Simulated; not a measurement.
# CdI₂: simulated valence spectra at two photon energies

CdI₂ in the trigonal space group P3̄m1, with a = 4.244 Å and c = 6.859 Å. Computed with LDA (a plane-wave cutoff of 420 eV and 6 × 6 × 4 k-points); the density of states was taken on 12 × 12 × 6 k-points. Each shell's density of states is weighted with its atomic cross section and its angular factor (linearly polarised light, analyser at 0°) and broadened (Gaussian of 0.6 eV, Lorentzian of 0.2 eV growing by 0.03 eV per eV of depth).

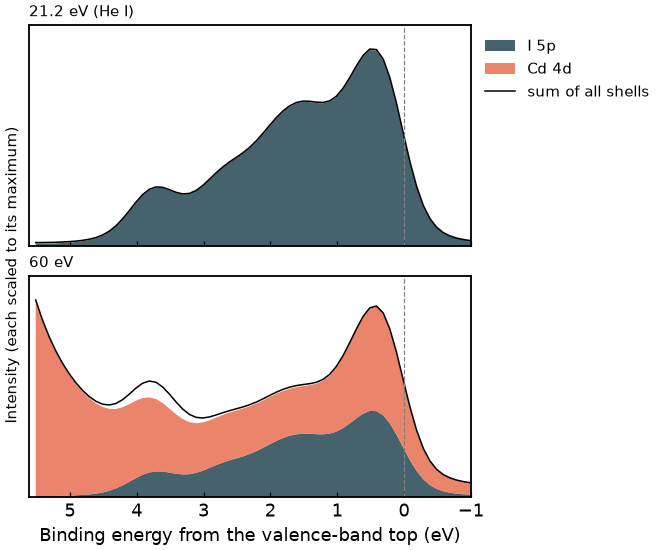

At 21.2 eV the plotted intensity is I 5p alone. At 60 eV the plotted intensity is mainly Cd 4d (65 %) with I 5p (32 %). The share of Cd 4d grows the most on going to the higher photon energy. Other strong lines lie outside the plot: Cd 4d at 7.4 eV (with 60 eV photons) and I 5s at 11.5 eV (with 60 eV photons). Measured levels of such inner shells lie deeper. Spin–orbit coupling, left out here, splits the Cd 4d line. With the lifetime broadening chosen here, their tails reach into the plot and count in the shares.

Kohn–Sham levels stand in for ionisation energies here, which is an approximation. Spin–orbit coupling is left out; with I it would split and shift some states.

Cost of the run (SCF, fields at the nuclei and DOS, LDA, CdI2, 3 atoms, k-mesh 6×6×4, cutoff 420 eV, dense mesh 12×12×6): 19 s of wall time on 2 threads of Arm Neoverse N1, shared host.
